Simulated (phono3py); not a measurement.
# GaN: how well the lattice conducts heat

GaN (space group P6₃mc, No. 186); a = 3.152 Å and c = 5.138 Å. LDA force constants from the unnamed code, conductivity by phono3py; third-order terms from a 3 × 3 × 2 supercell, between atoms up to 3.8 Å apart, 19 × 19 × 9 phonon wavevectors.

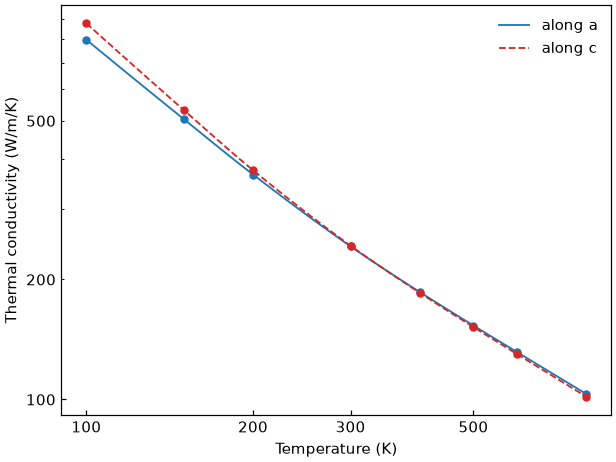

At 300 K the lattice conducts 240 W/m/K along a and 240 W/m/K along c. From 300 K up the conductivity along a falls as T to the power −0.87, near but not exactly 1/T. Three-phonon scattering and scattering by natural isotopes are included in the relaxation-time approximation, which counts normal processes as resistive and so tends to lie low. Four-phonon processes, which would lower the values, aren't included, nor are surfaces and defects, which limit real samples at low temperature.

Values given without a source come from calculations.

Run time: 44 s on 8 threads of Arm Neoverse V1, shared host (phono3py, three-phonon scattering from given force constants, LDA, GaN, 4 atoms in the unit cell, supercell 3×3×2, third-order supercell 3×3×2, dense mesh 19×19×9). The earlier runs whose files it reads are not counted.
